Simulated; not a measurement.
Geometry relaxation, with input and output: Ga₄Sb₄H₄C (part 1 of 3)

System: Ga₄Sb₄H₄C (slab, 26 atoms in the cell).
Method: DFT PBE, scalar-relativistic, plane waves, PAW, no spin polarisation.

The structure derives from an entry of the Crystallography Open Database. The input holds or restrains some coordinates. Forces given for the steps count only the free coordinates. It belongs to a series of runs on one base structure; here: 2 CH4 a cell, tilted, over a top Ga site.

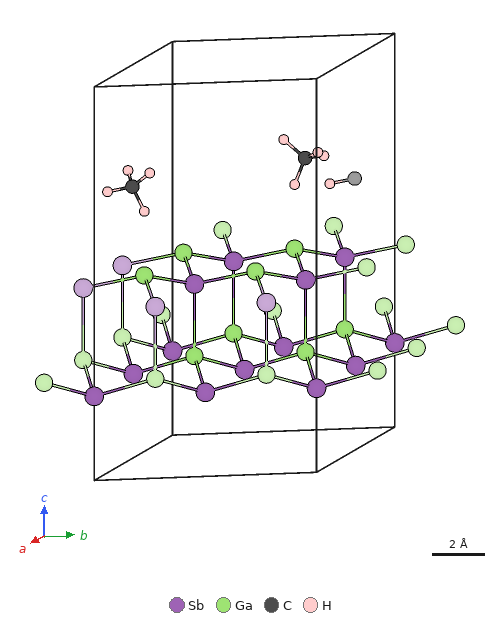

Fig. 1: The input geometry (ball-and-stick view of the cell of the calculation, with the vacuum cut short, seen slightly off an axis; neighbours outside the cell are drawn fainter). An atom can appear more than once, as a periodic image.

Results in brief:

```json
{"quantity": "outcome", "value": "converged under the restraints of the input"}
{"quantity": "electrons treated", "value": "240"}
{"quantity": "free energy", "value": "−82769.1802 eV"}
{"quantity": "work function, top face", "value": "3.51 eV"}
{"quantity": "work function, bottom face", "value": "4.96 eV"}
{"quantity": "Fermi energy", "value": "−0.520 eV"}
{"quantity": "gap on the k-point mesh", "value": "none (metallic)"}
{"quantity": "final volume", "value": "1615.56 Å³"}
{"quantity": "work function (upper face)", "value": "3.51 eV"}
{"quantity": "largest force (length of the vector) at the end, held atoms and coordinates included", "value": "0.208 eV/Å"}
{"quantity": "hardware", "value": "4 threads of Arm Neoverse V1, 24 GiB of memory available, shared host"}
{"quantity": "wall time", "value": "13 min (CPU time 52 min)"}
{"quantity": "peak memory", "value": "4.5 GiB"}
```

Remarks:

The program warns: the exchange-correlation potential is rough where the density is thin.

Input:
```yaml
crystal:
  lattice:
    - [8.7876985899, 0.0, 0.0]
    - [-4.3938492949, 7.6103702196, 0.0]
    - [0.0, 0.0, 24.156953658]
  atoms:
    - { symbol: Sb, position: [0.5, 0.0, 0.3311675849] }
    - { symbol: Sb, position: [0.5, 0.5, 0.3311675849] }
    - { symbol: Sb, position: [0.0, 0.0, 0.3311675849] }
    - { symbol: Sb, position: [0.0, 0.5, 0.3311675849] }
    - { symbol: Ga, position: [0.1666666667, 0.8333333333, 0.368295227] }
    - { symbol: Ga, position: [0.1666666667, 0.3333333333, 0.368295227] }
    - { symbol: Ga, position: [0.6666666667, 0.8333333333, 0.368295227] }
    - { symbol: Ga, position: [0.6666666667, 0.3333333333, 0.368295227] }
    - { symbol: Sb, position: [0.6666666667, 0.8333333333, 0.4873059986] }
    - { symbol: Sb, position: [0.6666666667, 0.3333333333, 0.4873059986] }
    - { symbol: Sb, position: [0.1666666667, 0.8333333333, 0.4873059986] }
    - { symbol: Sb, position: [0.1666666667, 0.3333333333, 0.4873059986] }
    - { symbol: Ga, position: [0.3333333333, 0.6666666667, 0.5161192886] }
    - { symbol: Ga, position: [0.3333333333, 0.1666666667, 0.5161192886] }
    - { symbol: Ga, position: [0.8333333333, 0.6666666667, 0.5161192886] }
    - { symbol: Ga, position: [0.8333333333, 0.1666666667, 0.5161192886] }
    - { symbol: C, position: [0.3108922284, 0.7056925565, 0.6636254705] }
    - { symbol: H, position: [0.2522658244, 0.5894268445, 0.691327639] }
    - { symbol: H, position: [0.3333333333, 0.6666666667, 0.6220929158] }
    - { symbol: H, position: [0.2200502092, 0.7584853021, 0.6599577895] }
    - { symbol: H, position: [0.4379326204, 0.8081968086, 0.6811235378] }
    - { symbol: C, position: [0.8350419673, 1.1136673135, 0.6636254705] }
    - { symbol: H, position: [0.923915262, 1.223024555, 0.691327639] }
    - { symbol: H, position: [0.8333333333, 1.1666666667, 0.6220929158] }
    - { symbol: H, position: [0.8826451867, 1.0185757099, 0.6599577895] }
    - { symbol: H, position: [0.7002622102, 1.0464012519, 0.6811235378] }
basis:
  ecutwfc: 420
kpoints:
  mp_grid: { grid: [3, 3, 1] }
hamiltonian:
  xc: pbe
scf:
  occupations: { method: gaussian, width: 0.1 }
output:
  forces: true
  eigenvalues: true
  write_density: true
  write_potential: true
  elf: true
  volumetric_format: npy
relax:
  adjacent_minimum: "off"
  f_tol: 0.04
  max_steps: 100
  constraints: [{ sites: [0, 1, 2, 3, 4, 5, 6, 7] }]
efield:
  axis: 3
  dipole_correction: true
  ramp_width: 0.04
```

Launch command:
```bash
dft run input.yaml --threads 4 --pin off --max-ram 10240MiB --backend cpu --events-out ev --progress --plain --runs-dir out
```

What the program printed:
```
Engine: dft, aarch64-unknown-linux-gnu
Pseudopotentials: kind: paw
Pseudopotential: Sb, paw, valence charge 15, recommended cutoff 420 eV (normal), Sb.paw
Pseudopotential: Ga, paw, valence charge 13, recommended cutoff 420 eV (normal), Ga.paw
Pseudopotential: C, paw, valence charge 4, recommended cutoff 420 eV (normal), C.paw
Pseudopotential: H, paw, valence charge 1, recommended cutoff 420 eV (normal), H.paw
Functional definition: PBE
  parameter kappa = 0.804
  parameter beta = 0.06672455060314922
  exchange = pbe_x(kappa = kappa, mu = beta*pi^2/3)
  correlation = pbe_c(beta = beta)
Crystal: 26 atoms, lattice volume = 1615.560 Å³
Basis set: ecut = 420 eV, 31587 PW (Γ), exchange–correlation on 120×120×324 points (8 copies of the dense FFT grid, shifted against one another)
Bands: 146, of which v1, the nominal top of the filled ones, is band 120 counted from 1 (119 counted from 0)
Symmetry: 1 space group operations
Space group: P1 (ITA 1), of the structure as read, at distance tolerance 1.2e-4 Å
k-points: 5 of 9 (time reversal used)
Non-local potential: Sb, projectors of the file, l = 0: 2, l = 1: 2, l = 2: 2, l = 3: 2
Non-local potential: Ga, projectors of the file, l = 0: 2, l = 1: 2, l = 2: 3, l = 3: 1
Non-local potential: C, projectors of the file, l = 0: 2, l = 1: 2, l = 2: 1
Non-local potential: H, projectors of the file, l = 0: 2, l = 1: 1
PAW form: soft (Blöchl's): semilocal exchange-correlation on the pseudo side does not see the compensation charge
PAW one-centre angular grid: Sb, 590 points (default); XC on 64 Gauss nodes
PAW one-centre angular grid: Ga, 590 points (default); XC on 64 Gauss nodes
PAW one-centre angular grid: C, 110 points (default); XC on 64 Gauss nodes
PAW one-centre angular grid: H, 110 points (default); XC on 64 Gauss nodes
Initial density: superposition of atomic densities (neutral atoms: chi_scale 0, normalization atom), corrected by the library's trained network
Initial wavefunctions: pseudopotential atomic-orbital guess
Functional: x = pbe(κ = 0.804, μ = 0.2195149727645171), c = pbe(β = 0.06672455060314922)
SCF iter   1: F=—  HF=-82769.192282 eV  |F-HF|=—  |Δ(HF+E_count)|=         —  Δρ=2.29e-3  dr2=1.43e0  ethr=1.77e-3  p=0.306 e·Å  D=3.43e-2 V/Å  ΔV_dip=-0.83 eV  dr2_dipole=5.20e-1  V_vac-E_F(+/−)=4.11/4.94 eV  ⟨swp⟩=7.8  Hψ=2991  notcnv=0  defer=19
efield: sawtooth ramp at fractional position 0.9912 (placed from the atoms, in the widest stretch of the axis that holds none; the zero of the levels goes with the place), width 0.0400; the density the first Hamiltonian is built on has a dipole p = 0.306 e·Å; the dipole correction subtracts the counter field D = 3.43e-2 V/Å, which shifts the + side's vacuum level by -0.83 eV against the − side's; the planar-averaged density in the ramp window peaks in size at 4.4e-5 e/Å³
preconditioner: auto → LDOS  [insulator: Δε(μ)=0.143 eV  Ē_g=12.984 eV  σ=0.100 eV  W_gap=0.67  n_scr=212 (ndim 8)  ℏωp=11.7 eV  f_vac=0.613  D(μ)=2.09/eV (n_scr^D=2)  ε∞_Penn≈1.8  β→1.0]
SCF iter   2: F=—  HF=-82769.254242 eV  |F-HF|=—  |Δ(HF+E_count)|=   6.20e-2  Δρ=3.23e-3  dr2=2.62e0  ethr=5.95e-4  p=0.855 e·Å  D=9.57e-2 V/Å  ΔV_dip=-2.31 eV  dr2_dipole=1.00e0  V_vac-E_F(+/−)=2.97/5.28 eV  ⟨swp⟩=2.8  Hψ=1001  notcnv=0  defer=96
SCF iter   3: F=—  HF=-82769.072001 eV  |F-HF|=—  |Δ(HF+E_count)|=   1.82e-1  Δρ=5.50e-4  dr2=5.06e-3  ethr=5.95e-4  p=0.589 e·Å  D=6.59e-2 V/Å  ΔV_dip=-1.59 eV  dr2_dipole=1.84e-4  V_vac-E_F(+/−)=3.37/4.97 eV  ⟨swp⟩=2.0  Hψ=739  notcnv=0  defer=96
SCF iter   4: F=—  HF=-82769.073597 eV  |F-HF|=—  |Δ(HF+E_count)|=   1.60e-3  Δρ=1.54e-4  dr2=9.13e-4  ethr=2.11e-6  p=0.598 e·Å  D=6.70e-2 V/Å  ΔV_dip=-1.62 eV  dr2_dipole=2.61e-4  V_vac-E_F(+/−)=3.34/4.96 eV  ⟨swp⟩=2.0  Hψ=1461  notcnv=0  defer=70
SCF iter   5: F=—  HF=-82769.073772 eV  |F-HF|=—  |Δ(HF+E_count)|=   1.74e-4  Δρ=6.44e-5  dr2=9.14e-5  ethr=3.81e-7  p=0.609 e·Å  D=6.82e-2 V/Å  ΔV_dip=-1.65 eV  dr2_dipole=7.51e-9  V_vac-E_F(+/−)=3.31/4.96 eV  ⟨swp⟩=2.0  Hψ=1257  notcnv=0  defer=70
SCF iter   6: F=-82769.073774 eV  HF=-82769.073778 eV  |F-HF|=4.85e-6  |Δ(HF+E_count)|=   6.92e-6  Δρ=2.46e-5  dr2=1.52e-5  ethr=1.67e-8  p=0.610 e·Å  D=6.83e-2 V/Å  ΔV_dip=-1.65 eV  dr2_dipole=7.40e-7  V_vac-E_F(+/−)=3.31/4.96 eV  ⟨swp⟩=25.4  Hψ=9112  notcnv=0
SCF 1 converged in 6 iterations: F = -82769.073774 eV  dr2 = 1.52e-5
  greatest PAW one-centre occupation: 0.995 electrons in one spin orbital (limit 2), on the Sb atom at site 9 (counted from 0), in its partial waves of l = 2
relax step   1: F+E_penalty+E_count = -82769.07377361 eV  Δ(F+E_penalty+E_count) = +0.000e0 eV  max|allowed force component| = 4.158e-1 eV/Å  Δτ_max = 0.0000 Å  (6 SCF iters, dr2 threshold 4.00e-5 eV, accepted)
Initial density: handed on by an earlier stage of this run
Initial wavefunctions: those handed on with the density
iter 1 solved again at ethr=3.51e-4 eV; its pass at ethr=3.10e-3 eV (dr2=8.41e-1 eV) is discarded
SCF iter   1: F=—  HF=-82769.306381 eV  |F-HF|=—  |Δ(HF+E_count)|=         —  Δρ=9.48e-3  dr2=8.48e-1  ethr=3.51e-4  p=0.610 e·Å  D=6.83e-2 V/Å  ΔV_dip=-1.65 eV  dr2_dipole=2.12e-3  V_vac-E_F(+/−)=3.31/4.96 eV  ⟨swp⟩=1.0  Hψ=2425  notcnv=0  defer=70
efield: sawtooth ramp at fractional position 0.9912 (handed on by an earlier solve), width 0.0400; the density the first Hamiltonian is built on has a dipole p = 0.610 e·Å; the dipole correction subtracts the counter field D = 6.83e-2 V/Å, which shifts the + side's vacuum level by -1.65 eV against the − side's; the planar-averaged density in the ramp window peaks in size at 1.3e-6 e/Å³
preconditioner: auto → LDOS  [insulator: Δε(μ)=0.236 eV  Ē_g=12.967 eV  σ=0.100 eV  W_gap=0.50  n_scr=212 (ndim 8)  ℏωp=11.7 eV  f_vac=0.615  D(μ)=2.55/eV (n_scr^D=4)  ε∞_Penn≈1.8  β→1.0]
SCF iter   2: F=—  HF=-82769.274947 eV  |F-HF|=—  |Δ(HF+E_count)|=   3.14e-2  Δρ=3.54e-3  dr2=4.38e-1  ethr=3.51e-4  p=0.430 e·Å  D=4.81e-2 V/Å  ΔV_dip=-1.16 eV  dr2_dipole=2.72e-3  V_vac-E_F(+/−)=3.84/5.00 eV  ⟨swp⟩=3.0  Hψ=987  notcnv=0  defer=70
SCF iter   3: F=—  HF=-82769.131870 eV  |F-HF|=—  |Δ(HF+E_count)|=   1.43e-1  Δρ=9.07e-4  dr2=1.72e-2  ethr=1.83e-4  p=0.568 e·Å  D=6.36e-2 V/Å  ΔV_dip=-1.54 eV  dr2_dipole=6.67e-4  V_vac-E_F(+/−)=3.43/4.97 eV  ⟨swp⟩=3.0  Hψ=1097  notcnv=0  defer=72
SCF iter   4: F=—  HF=-82769.128413 eV  |F-HF|=—  |Δ(HF+E_count)|=   3.46e-3  Δρ=2.94e-4  dr2=1.83e-3  ethr=7.15e-6  p=0.581 e·Å  D=6.51e-2 V/Å  ΔV_dip=-1.57 eV  dr2_dipole=7.48e-5  V_vac-E_F(+/−)=3.40/4.97 eV  ⟨swp⟩=2.0  Hψ=1251  notcnv=0  defer=72
SCF iter   5: F=—  HF=-82769.128209 eV  |F-HF|=—  |Δ(HF+E_count)|=   2.04e-4  Δρ=4.05e-5  dr2=2.90e-5  ethr=7.64e-7  p=0.573 e·Å  D=6.42e-2 V/Å  ΔV_dip=-1.55 eV  dr2_dipole=3.73e-6  V_vac-E_F(+/−)=3.42/4.97 eV  ⟨swp⟩=2.0  Hψ=1299  notcnv=0  defer=72
SCF iter   6: F=-82769.128217 eV  HF=-82769.128223 eV  |F-HF|=6.19e-6  |Δ(HF+E_count)|=   1.44e-5  Δρ=1.73e-5  dr2=6.20e-6  ethr=4.50e-9  p=0.572 e·Å  D=6.41e-2 V/Å  ΔV_dip=-1.55 eV  dr2_dipole=5.67e-7  V_vac-E_F(+/−)=3.43/4.97 eV  ⟨swp⟩=23.2  Hψ=7925  notcnv=0
SCF 2 converged in 6 iterations: F = -82769.128217 eV  dr2 = 6.20e-6
relax step   2: F+E_penalty+E_count = -82769.12821722 eV  Δ(F+E_penalty+E_count) = -5.444e-2 eV  max|allowed force component| = 2.078e-1 eV/Å  Δτ_max = 0.1938 Å  (6 SCF iters, dr2 threshold 1.08e-5 eV, accepted)
[... from here on the SCF iterations and repeated set-up lines of each step are left out, up to the last step ...]
SCF 3 converged in 6 iterations: F = -82769.152159 eV  dr2 = 6.69e-7
relax step   3: F+E_penalty+E_count = -82769.15215946 eV  Δ(F+E_penalty+E_count) = -2.394e-2 eV  max|allowed force component| = 1.433e-1 eV/Å  Δτ_max = 0.1270 Å  (6 SCF iters, dr2 threshold 2.70e-6 eV, accepted)
SCF 4 converged in 6 iterations: F = -82769.166556 eV  dr2 = 6.13e-7
relax step   4: F+E_penalty+E_count = -82769.16655559 eV  Δ(F+E_penalty+E_count) = -1.440e-2 eV  max|allowed force component| = 8.925e-2 eV/Å  Δτ_max = 0.1952 Å  (6 SCF iters, dr2 threshold 5.13e-6 eV, accepted)
SCF 5 converged in 6 iterations: F = -82769.171414 eV  dr2 = 3.36e-7
relax step   5: F+E_penalty+E_count = -82769.17141352 eV  Δ(F+E_penalty+E_count) = -4.858e-3 eV  max|allowed force component| = 7.362e-2 eV/Å  Δτ_max = 0.1528 Å  (6 SCF iters, dr2 threshold 3.09e-6 eV, accepted)
SCF 6 converged in 6 iterations: F = -82769.174191 eV  dr2 = 2.24e-7
relax step   6: F+E_penalty+E_count = -82769.17419143 eV  Δ(F+E_penalty+E_count) = -2.778e-3 eV  max|allowed force component| = 1.056e-1 eV/Å  Δτ_max = 0.1689 Å  (6 SCF iters, dr2 threshold 2.10e-6 eV, accepted)
SCF 7 converged in 5 iterations: F = -82769.175708 eV  dr2 = 5.75e-7
relax step   7: F+E_penalty+E_count = -82769.17570780 eV  Δ(F+E_penalty+E_count) = -1.516e-3 eV  max|allowed force component| = 7.697e-2 eV/Å  Δτ_max = 0.0457 Å  (5 SCF iters, dr2 threshold 7.59e-6 eV, accepted)
SCF 8 converged in 5 iterations: F = -82769.177386 eV  dr2 = 1.09e-6
relax step   8: F+E_penalty+E_count = -82769.17738646 eV  Δ(F+E_penalty+E_count) = -1.679e-3 eV  max|allowed force component| = 3.781e-2 eV/Å  Δτ_max = 0.0577 Å  (5 SCF iters, dr2 threshold 3.15e-6 eV, accepted)
SCF 9 converged in 3 iterations: F = -82769.177387 eV  dr2 = 2.68e-8
relax step   9: F+E_penalty+E_count = -82769.17738704 eV  Δ(F+E_penalty+E_count) = -5.797e-7 eV  max|allowed force component| = 3.746e-2 eV/Å  Δτ_max = 0.0000 Å  (3 SCF iters, accepted)
SCF 10 converged in 8 iterations: F = -82769.178314 eV  dr2 = 5.60e-10
relax step  10: F+E_penalty+E_count = -82769.17831409 eV  Δ(F+E_penalty+E_count) = -9.270e-4 eV  max|allowed force component| = 3.722e-2 eV/Å  Δτ_max = 0.0732 Å  (8 SCF iters, accepted)
SCF 11 converged in 8 iterations: F = -82769.178933 eV  dr2 = 6.13e-10
relax step  11: F+E_penalty+E_count = -82769.17893328 eV  Δ(F+E_penalty+E_count) = -6.192e-4 eV  max|allowed force component| = 6.429e-2 eV/Å  Δτ_max = 0.0868 Å  (8 SCF iters, accepted)
SCF 12 converged in 5 iterations: F = -82769.179586 eV  dr2 = 1.84e-7
relax step  12: F+E_penalty+E_count = -82769.17958556 eV  Δ(F+E_penalty+E_count) = -6.523e-4 eV  max|allowed force component| = 3.805e-2 eV/Å  Δτ_max = 0.0341 Å  (5 SCF iters, dr2 threshold 4.08e-6 eV, accepted)
SCF 13 converged in 3 iterations: F = -82769.179586 eV  dr2 = 5.01e-9
relax step  13: F+E_penalty+E_count = -82769.17958563 eV  Δ(F+E_penalty+E_count) = -7.280e-8 eV  max|allowed force component| = 3.775e-2 eV/Å  Δτ_max = 0.0000 Å  (3 SCF iters, accepted)
SCF iter   1: F=—  HF=-82769.180938 eV  |F-HF|=—  |Δ(HF+E_count)|=         —  Δρ=1.72e-3  dr2=1.74e-2  ethr=6.82e-5  p=0.536 e·Å  D=6.00e-2 V/Å  ΔV_dip=-1.45 eV  dr2_dipole=2.37e-5  V_vac-E_F(+/−)=3.51/4.96 eV  ⟨swp⟩=3.0  Hψ=1173  notcnv=0  defer=69
efield: sawtooth ramp at fractional position 0.9912 (handed on by an earlier solve), width 0.0400; the density the first Hamiltonian is built on has a dipole p = 0.536 e·Å; the dipole correction subtracts the counter field D = 6.00e-2 V/Å, which shifts the + side's vacuum level by -1.45 eV against the − side's; the planar-averaged density in the ramp window peaks in size at 4.0e-6 e/Å³
preconditioner: auto → LDOS  [insulator: Δε(μ)=0.209 eV  Ē_g=12.949 eV  σ=0.100 eV  W_gap=0.51  n_scr=212 (ndim 8)  ℏωp=11.7 eV  f_vac=0.609  D(μ)=2.72/eV (n_scr^D=4)  ε∞_Penn≈1.8  β→1.0]
SCF iter   2: F=—  HF=-82769.180235 eV  |F-HF|=—  |Δ(HF+E_count)|=   7.03e-4  Δρ=1.99e-4  dr2=9.86e-4  ethr=7.26e-6  p=0.539 e·Å  D=6.04e-2 V/Å  ΔV_dip=-1.46 eV  dr2_dipole=2.44e-5  V_vac-E_F(+/−)=3.50/4.96 eV  ⟨swp⟩=2.0  Hψ=937  notcnv=0  defer=69
SCF iter   3: F=—  HF=-82769.179932 eV  |F-HF|=—  |Δ(HF+E_count)|=   3.03e-4  Δρ=8.72e-5  dr2=2.17e-4  ethr=4.11e-7  p=0.534 e·Å  D=5.98e-2 V/Å  ΔV_dip=-1.45 eV  dr2_dipole=1.08e-5  V_vac-E_F(+/−)=3.51/4.96 eV  ⟨swp⟩=3.0  Hψ=882  notcnv=0  defer=69
SCF iter   4: F=—  HF=-82769.179844 eV  |F-HF|=—  |Δ(HF+E_count)|=   8.83e-5  Δρ=1.60e-5  dr2=6.20e-6  ethr=9.03e-8  p=0.536 e·Å  D=6.00e-2 V/Å  ΔV_dip=-1.45 eV  dr2_dipole=2.53e-9  V_vac-E_F(+/−)=3.51/4.96 eV  ⟨swp⟩=3.0  Hψ=852  notcnv=0  defer=69
SCF iter   5: F=—  HF=-82769.180196 eV  |F-HF|=—  |Δ(HF+E_count)|=   3.52e-4  Δρ=3.68e-6  dr2=5.17e-7  ethr=2.58e-9  p=0.536 e·Å  D=6.00e-2 V/Å  ΔV_dip=-1.45 eV  dr2_dipole=4.90e-8  V_vac-E_F(+/−)=3.51/4.96 eV  ⟨swp⟩=3.0  Hψ=1096  notcnv=0  defer=69
SCF iter   6: F=-82769.180196 eV  HF=-82769.180196 eV  |F-HF|=6.80e-9  |Δ(HF+E_count)|=   4.16e-8  Δρ=6.97e-7  dr2=1.64e-8  ethr=4.17e-11  p=0.536 e·Å  D=6.00e-2 V/Å  ΔV_dip=-1.45 eV  dr2_dipole=5.40e-10  V_vac-E_F(+/−)=3.51/4.96 eV  ⟨swp⟩=19.2  Hψ=5827  notcnv=0
SCF 14 converged in 6 iterations: F = -82769.180196 eV  dr2 = 1.64e-8
relax step  14: F+E_penalty+E_count = -82769.18019560 eV  Δ(F+E_penalty+E_count) = -6.100e-4 eV  max|allowed force component| = 2.048e-2 eV/Å  Δτ_max = 0.0526 Å  (6 SCF iters, accepted)
```

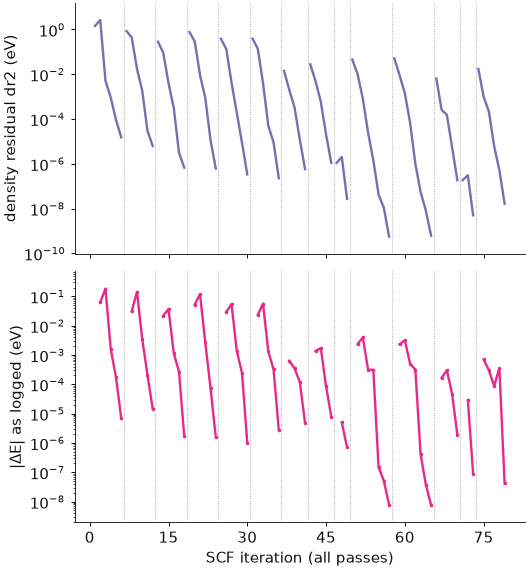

Fig. 2: Convergence of the self-consistent field: density residual dr2 and size of the energy change against the SCF iteration. The dotted lines part the SCF passes of the relaxation: geometry steps, rejected trials and re-solves on a re-selected basis. The 14 passes take 3 to 8 iterations each, 79 in all.

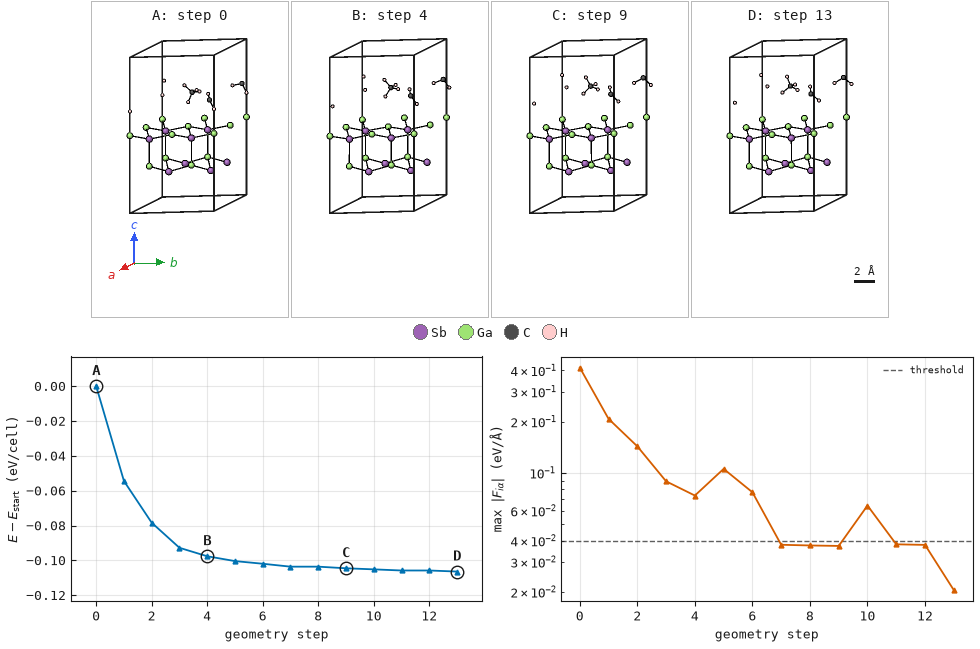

Fig. 3: Frames of the restrained relaxation (ball-and-stick view of the cell of the calculation, with the vacuum cut short (origin shifted), seen slightly off an axis) above the curves, on which the letters mark them (the first geometry is step 0 here and step 1 in the log).
